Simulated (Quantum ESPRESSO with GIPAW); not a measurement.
# Chemical-shift anisotropy of ¹³C in Na₂CO₃

Na₂CO₃ (space group C2/m, No. 12). The magnetic shielding tensors come from a GIPAW calculation (PBEsol, Quantum ESPRESSO), after the atoms had been relaxed in the given cell. Shifts (zero: tetramethylsilane) follow from the shieldings by a line fitted to 4 measured values of other solids, which scatter about it by 0.9 ppm. The plot shows what the C site would give in a powder that doesn't spin, from the shielding tensor alone; couplings to other nuclei are left out, and 1.3 ppm of broadening is added.

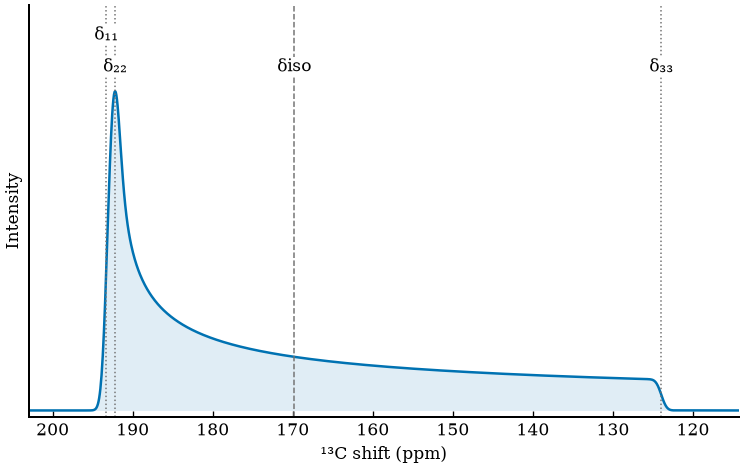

Each C atom has three O at 1.29 Å. The pattern begins at δ₁₁ = 193.3 ppm, peaks at δ₂₂ = 192.2 ppm and ends at δ₃₃ = 124.0 ppm: the shifts with the field along each of the tensor's own axes. The span is 69.3 ppm. Fast spinning at the magic angle would gather all this into one line at the mean, 169.8 ppm. The most shielded direction (δ₃₃) stands at right angles to the plane of the three O neighbours.

Run time: 21 min on 4 MPI ranks of Arm Neoverse V1, shared host (Quantum ESPRESSO's gipaw.x, NMR shieldings, PBEsol, Na2CO3, 12 atoms, k-mesh 3×3×3, cutoff 75 Ry). The earlier runs whose files it reads are not counted.

[This study's Quantum ESPRESSO runs used a patched development version (8.0dev).]
